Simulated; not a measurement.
# C2H4O2: one molecule under many settings

Aim: run C2H4O2 under a spread of inputs, and see what each costs and gives.

The runs use an electronic-structure code, Gaussian basis; the settings change from run to run.

### 1 The geometry

The structure was relaxed beforehand with PBE0-D4 in a triple-zeta def2 set.

SMILES `C1OCO1`, 8 atoms, charge 0, spin multiplicity 1.

Atoms are counted from 1 here; the program's logs count them from 0.

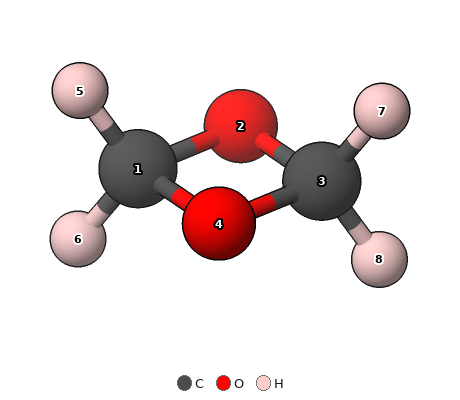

The geometry (carbon dark grey, oxygen red, hydrogen pink); atoms are numbered from 1 in the order of the file.

### 2 revPBE/6-31G*

Options: multiplicity 3, coordinates scaled by 1.25, density fitting with cc-pVTZ-jkfit, a grid of angular degree 23, high accuracy.

The input, in.yaml:

```yaml
crystal:
  periodic: [false, false, false]
  atoms:
    - {symbol: C, position_ang: [-0.015465, 1.121350, -0.460361]}
    - {symbol: O, position_ang: [-1.196817, 0.124228, 0.404658]}
    - {symbol: C, position_ang: [0.044094, -1.139417, 0.442530]}
    - {symbol: O, position_ang: [1.224364, -0.143433, -0.425271]}
    - {symbol: H, position_ang: [-0.415977, 1.444373, -1.732958]}
    - {symbol: H, position_ang: [0.347740, 2.247146, 0.236151]}
    - {symbol: H, position_ang: [-0.318181, -2.267561, -0.250510]}
    - {symbol: H, position_ang: [0.445367, -1.458310, 1.716011]}
basis:
  gaussian: {orbitals: "6-31G*", fitting: {mean_field: cc-pVTZ-jkfit}, final_grid: {core_spheres: 8, valence_spheres: 7, degree: 23}}
magnetization: {spin_polarized: true, initial_magnetization: 2}
hamiltonian: {xc: {name: revPBE}}
accuracy: high
```

The run is started by

```bash
dft run in.yaml --threads 2 --pin off --events-out ev --progress --plain --max-ram 4352MiB
```

Standard output:

```text
Functional definition: revPBE
  name "revPBE"
  cite "Zhang & Yang, Phys. Rev. Lett. 80, 890 (1998) doi:10.1103/PhysRevLett.80.890"
  cite "Perdew, Burke & Ernzerhof, Phys. Rev. Lett. 77, 3865 (1996) doi:10.1103/PhysRevLett.77.3865"
  parameter kappa = 1.245
  parameter beta = 0.06672455060314922
  exchange = pbe_x(kappa = kappa, mu = beta*pi^2/3)
  correlation = pbe_c(beta = beta)
436 factors; integrals over basis functions are off by at most 1.6e-1 eV
mean field evaluation 1: about -6216.0441 eV, gradient 2.7e1 eV
mean field evaluation 2: about -6183.7567 eV, gradient 8.4e1 eV
mean field evaluation 4: about -6218.7281 eV, gradient 1.1e1 eV
mean field evaluation 8: about -6219.3077 eV, gradient 6.0e-1 eV
mean field evaluation 16: about -6219.3100 eV, gradient 4.8e-3 eV
mean field evaluation 32: about -6218.7929 eV, gradient 5.6e0 eV
mean field evaluation 64: about -6219.0201 eV, gradient 6.6e-1 eV
mean field evaluation 96: about -6219.0165 eV, gradient 4.3e0 eV
mean field -6219.31002967 eV, -228.5554279905 hartree, gradient 5.3e-9 eV, S^2 2.005490; 14 other end points of the search recorded, 0 dependent functions left out
reference -6219.31003484 eV, -228.5554281805 hartree; 17, 15 occupied and 51, 53 virtual orbitals, 436 factors
Total energy: -6219.31003484 eV, -228.5554281805 hartree
```

Wall time 10 s (2 threads of Arm Neoverse N1, shared host).

⟨S²⟩ 2.005.

### 3 CAM-B3LYP/def2-TZVP

Set apart from the defaults: charge -1, multiplicity 2, density fitting with def2-universal-jkfit, D3(BJ) with three-body dispersion.

The input, in.yaml:

```yaml
crystal:
  periodic: [false, false, false]
  atoms:
    - {symbol: C, position_ang: [-0.012372, 0.897080, -0.368289]}
    - {symbol: O, position_ang: [-0.957454, 0.099382, 0.323726]}
    - {symbol: C, position_ang: [0.035275, -0.911534, 0.354024]}
    - {symbol: O, position_ang: [0.979491, -0.114747, -0.340217]}
    - {symbol: H, position_ang: [-0.332782, 1.155498, -1.386366]}
    - {symbol: H, position_ang: [0.278192, 1.797717, 0.188921]}
    - {symbol: H, position_ang: [-0.254545, -1.814049, -0.200408]}
    - {symbol: H, position_ang: [0.356293, -1.166648, 1.372809]}
basis:
  gaussian: {orbitals: def2-TZVP, fitting: {mean_field: def2-universal-jkfit}}
total_charge: -1
magnetization: {spin_polarized: true, initial_magnetization: 1}
hamiltonian: {xc: {name: CAM-B3LYP}, dispersion: d3bjatm}
output: {forces: true}
```

The command is unchanged.

Standard output:

```text
Functional definition: CAM-B3LYP
  name "CAM-B3LYP"
  cite "Yanai, Tew & Handy, Chem. Phys. Lett. 393, 51 (2004) doi:10.1016/j.cplett.2004.06.011"
  cite "Iikura, Tsuneda, Yanai & Hirao, J. Chem. Phys. 115, 3540 (2001) doi:10.1063/1.1383587"
  cite "Becke, Phys. Rev. A 38, 3098 (1988) doi:10.1103/PhysRevA.38.3098"
  cite "Lee, Yang & Parr, Phys. Rev. B 37, 785 (1988) doi:10.1103/PhysRevB.37.785"
  cite "Vosko, Wilk & Nusair, Can. J. Phys. 58, 1200 (1980) doi:10.1139/p80-159"
  parameter alpha = 0.19
  parameter beta = 0.46
  parameter omega = 0.33/bohr
  parameter ac = 0.81
  # Exact exchange under (alpha + beta erf(omega r))/r, Becke's under what is left of 1/r.
  exchange = (1 - alpha - beta)*b88_x + beta*b88_x_sr(omega) + alpha*exact_x + beta*exact_x_lr(omega)
  correlation = (1 - ac)*vwn5_c + ac*lyp_c
376 factors; integrals over basis functions are off by at most 8.8e-1 eV
376 factors; integrals over basis functions are off by at most 4.2e-7 eV
mean field evaluation 1: about -6227.8212 eV, gradient 1.5e1 eV
mean field evaluation 2: about -6228.3756 eV, gradient 1.0e1 eV
mean field evaluation 4: about -6228.6817 eV, gradient 5.3e-1 eV
mean field evaluation 8: about -6228.6877 eV, gradient 1.5e-2 eV
mean field evaluation 16: about -6228.6877 eV, gradient 2.5e-5 eV
mean field -6228.68765764 eV, -228.9000494620 hartree, gradient 3.3e-6 eV, S^2 0.752473; 2 other end points of the search recorded, 0 dependent functions left out
the calculation of the forces begins
reference -6228.68777735 eV, -228.9000538612 hartree; 17, 16 occupied and 131, 132 virtual orbitals, 376 factors
Total energy: -6228.76102230 eV, -228.9027455636 hartree
Atom 0 at    -0.012372     0.897080    -0.368289 Å, force    -0.109234     4.165388    -1.662062 eV/Å
Atom 1 at    -0.957454     0.099382     0.323726 Å, force    -0.818768     0.089753     0.278749 eV/Å
Atom 2 at     0.035275    -0.911534     0.354024 Å, force     0.110223    -4.164344     1.664611 eV/Å
Atom 3 at     0.979491    -0.114747    -0.340217 Å, force     0.817461    -0.091133    -0.282116 eV/Å
Atom 4 at    -0.332782     1.155498    -1.386366 Å, force     0.014445     0.164877    -0.011034 eV/Å
Atom 5 at     0.278192     1.797717     0.188921 Å, force    -0.021976     0.127190    -0.105133 eV/Å
Atom 6 at    -0.254545    -1.814049    -0.200408 Å, force     0.022116    -0.126287     0.105249 eV/Å
Atom 7 at     0.356293    -1.166648     1.372809 Å, force    -0.014267    -0.165444     0.011737 eV/Å
Dipole moment:     0.000012     0.000013     0.000031 e Å
```

It took 11 s on 2 threads of Arm Neoverse N1, shared host.

Largest force 4.486 eV/Å, ⟨S²⟩ 0.752.

### 4 SVWN5/6-31G*

in.yaml, as its differences from that of step 3:

```diff
@@ -12,6 +12,4 @@
 basis:
-  gaussian: {orbitals: def2-TZVP, fitting: {mean_field: def2-universal-jkfit}}
-total_charge: -1
-magnetization: {spin_polarized: true, initial_magnetization: 1}
-hamiltonian: {xc: {name: CAM-B3LYP}, dispersion: d3bjatm}
+  gaussian: {orbitals: "6-31G*"}
+hamiltonian: {xc: {name: SVWN5}}
 output: {forces: true}
```

Same command.

Standard output:

```text
Functional definition: SVWN5
  name "SVWN5"
  cite "Dirac, Proc. Camb. Phil. Soc. 26, 376 (1930) doi:10.1017/S0305004100016108"
  cite "Slater, Phys. Rev. 81, 385 (1951) doi:10.1103/PhysRev.81.385"
  cite "Vosko, Wilk & Nusair, Can. J. Phys. 58, 1200 (1980) doi:10.1139/p80-159"
  exchange = slater_x
  correlation = vwn5_c
780 factors; their error is unknown
mean field evaluation 1: about -6178.4696 eV, gradient 4.6e1 eV
mean field evaluation 2: about -6173.3631 eV, gradient 7.1e1 eV
mean field evaluation 4: about -6182.6692 eV, gradient 3.5e0 eV
mean field evaluation 8: about -6182.6392 eV, gradient 3.1e-2 eV
mean field -6182.63925097 eV, -227.2078017298 hartree, gradient 8.3e-6 eV, S^2 0.000000; 0 other end points of the search recorded, 0 dependent functions left out
the calculation of the forces begins
reference -6182.63926699 eV, -227.2078023187 hartree; 16, 16 occupied and 52, 52 virtual orbitals, 780 factors
Total energy: -6182.63926699 eV, -227.2078023187 hartree
Atom 0 at    -0.012372     0.897080    -0.368289 Å, force     0.019339    -0.738212     0.294499 eV/Å
Atom 1 at    -0.957454     0.099382     0.323726 Å, force    -0.131821     0.014562     0.045158 eV/Å
Atom 2 at     0.035275    -0.911534     0.354024 Å, force    -0.019554     0.737984    -0.295054 eV/Å
Atom 3 at     0.979491    -0.114747    -0.340217 Å, force     0.131802    -0.014582    -0.045206 eV/Å
Atom 4 at    -0.332782     1.155498    -1.386366 Å, force    -0.147379     0.156654    -0.480477 eV/Å
Atom 5 at     0.278192     1.797717     0.188921 Å, force     0.131508     0.450316     0.238419 eV/Å
Atom 6 at    -0.254545    -1.814049    -0.200408 Å, force    -0.131373    -0.450877    -0.237845 eV/Å
Atom 7 at     0.356293    -1.166648     1.372809 Å, force     0.147478    -0.155847     0.480504 eV/Å
Dipole moment:     0.000219     0.000231     0.000564 e Å
```

Run time: 0.85 s. Hardware: 2 threads of Arm Neoverse N1, shared host.

Largest force 0.795 eV/Å, dipole 0.00 D.

### 5 wB97/def2-TZVP

in.yaml, as its differences from that of step 4:

```diff
@@ -12,4 +12,3 @@
 basis:
-  gaussian: {orbitals: "6-31G*"}
-hamiltonian: {xc: {name: SVWN5}}
-output: {forces: true}
+  gaussian: {orbitals: def2-TZVP}
+hamiltonian: {xc: {name: wB97}}
```

Same command.

Standard output:

```text
Functional definition: wB97
  name "wB97"
  cite "Chai & Head-Gordon, J. Chem. Phys. 128, 084106 (2008) doi:10.1063/1.2834918"
  cite "Becke, J. Chem. Phys. 107, 8554 (1997) doi:10.1063/1.475007"
  parameter omega = 0.4/bohr
  parameter cx1 = 1.13116
  parameter cx2 = -2.74915
  parameter cx3 = 12.0900
  parameter cx4 = -5.71642
  parameter css1 = -2.55352
  parameter css2 = 11.8926
  parameter css3 = -26.9452
  parameter css4 = 17.0927
  parameter cos1 = 3.99051
  parameter cos2 = -17.0066
  parameter cos3 = 1.07292
  parameter cos4 = 8.88211
  # The coefficients of nought are those of the uniform gas.
  exchange = spin_sum(e_x_unif_sr(omega)*poly(b97_u_x, 1, cx1, cx2, cx3, cx4)) + exact_x_lr(omega)
  correlation = spin_sum(e_c_pw_same_spin*poly(b97_u_same, 1, css1, css2, css3, css4))
      + integral(e_c_pw_opposite_spin*poly(b97_u_opposite, 1, cos1, cos2, cos3, cos4))
838 factors; their error is unknown
266 factors; integrals over basis functions are off by at most 1.7e-5 eV
mean field evaluation 1: about -6230.0618 eV, gradient 4.4e1 eV
mean field evaluation 2: about -6230.3829 eV, gradient 4.4e1 eV
mean field evaluation 4: about -6233.1356 eV, gradient 8.1e-1 eV
mean field evaluation 8: about -6233.1068 eV, gradient 5.8e-1 eV
mean field evaluation 16: about -6233.1072 eV, gradient 9.1e-6 eV
mean field -6233.10720098 eV, -229.0624646841 hartree, gradient 8.6e-6 eV, S^2 0.000000; 0 other end points of the search recorded, 0 dependent functions left out
reference -6233.10719237 eV, -229.0624643679 hartree; 16, 16 occupied and 132, 132 virtual orbitals, 838 factors
Total energy: -6233.10719237 eV, -229.0624643679 hartree
```

It took 7 s on 2 threads of Arm Neoverse N1, shared host.

### 6 PBE-QIDH/6-31G

This run has a point charge of 0.50 e beside it, high accuracy.

in.yaml, as its differences from that of step 5:

```diff
@@ -12,3 +12,5 @@
 basis:
-  gaussian: {orbitals: def2-TZVP}
-hamiltonian: {xc: {name: wB97}}
+  gaussian: {orbitals: 6-31G, point_charges: [{charge: 0.50, position_ang: [3.729, -0.627, 0.528]}]}
+hamiltonian: {xc: {name: PBE-QIDH}}
+accuracy: high
+output: {forces: true}
```

Same command.

Standard output:

```text
Functional definition: PBE-QIDH
  name "PBE-QIDH"
  cite "Brémond, Sancho-García, Pérez-Jiménez & Adamo, J. Chem. Phys. 141, 031101 (2014) doi:10.1063/1.4890314"
  cite "Perdew, Burke & Ernzerhof, Phys. Rev. Lett. 77, 3865 (1996) doi:10.1103/PhysRevLett.77.3865"
  parameter a = 3^(-1/3)
  parameter c = 1/3
  exchange = (1 - a)*pbe_x + a*exact_x
  correlation = (1 - c)*pbe_c + c*(mp2_os + mp2_ss)
1128 factors; integrals over basis functions are off by at most 3.1e-9 eV
mean field evaluation 1: about -6210.4755 eV, gradient 3.3e1 eV
mean field evaluation 2: about -6210.4734 eV, gradient 3.3e1 eV
mean field evaluation 4: about -6212.6419 eV, gradient 1.5e0 eV
mean field evaluation 8: about -6212.6502 eV, gradient 2.1e-2 eV
mean field evaluation 16: about -6212.6502 eV, gradient 4.4e-6 eV
mean field -6212.65022440 eV, -228.3106846613 hartree, gradient 3.8e-8 eV, S^2 0.000000; 0 other end points of the search recorded, 0 dependent functions left out
4 core orbitals not correlated: weight in the atoms' cores, before any rotation towards them, 1.000 or more for the frozen orbitals, at most 0.000 for the correlated occupied ones
reference -6212.65022495 eV, -228.3106846814 hartree; 12, 12 occupied and 28, 28 virtual orbitals, 1128 factors
second order -12.78801688 eV of doubles, -0.00000000 eV of singles
the calculation of the forces begins
Total energy: -6216.91289724 eV, -228.4673349988 hartree
Atom 0 at    -0.012372     0.897080    -0.368289 Å, force    -0.313679     3.514806    -1.400897 eV/Å
Atom 1 at    -0.957454     0.099382     0.323726 Å, force    -1.572027     0.115992     0.600992 eV/Å
Atom 2 at     0.035275    -0.911534     0.354024 Å, force    -0.237950    -3.363191     1.289596 eV/Å
Atom 3 at     0.979491    -0.114747    -0.340217 Å, force     2.261196    -0.312818    -0.469159 eV/Å
Atom 4 at    -0.332782     1.155498    -1.386366 Å, force     0.126918    -0.053623     0.322385 eV/Å
Atom 5 at     0.278192     1.797717     0.188921 Å, force    -0.085460    -0.229396    -0.188863 eV/Å
Atom 6 at    -0.254545    -1.814049    -0.200408 Å, force     0.100094     0.243732     0.201783 eV/Å
Atom 7 at     0.356293    -1.166648     1.372809 Å, force    -0.107125     0.018811    -0.241140 eV/Å
Dipole moment:    -0.090293     0.024716    -0.014801 e Å
```

It took 8.5 s on 2 threads of Arm Neoverse N1, shared host.

Largest force 3.797 eV/Å, dipole 0.46 D.

(Part 1 of 2 ends here.)
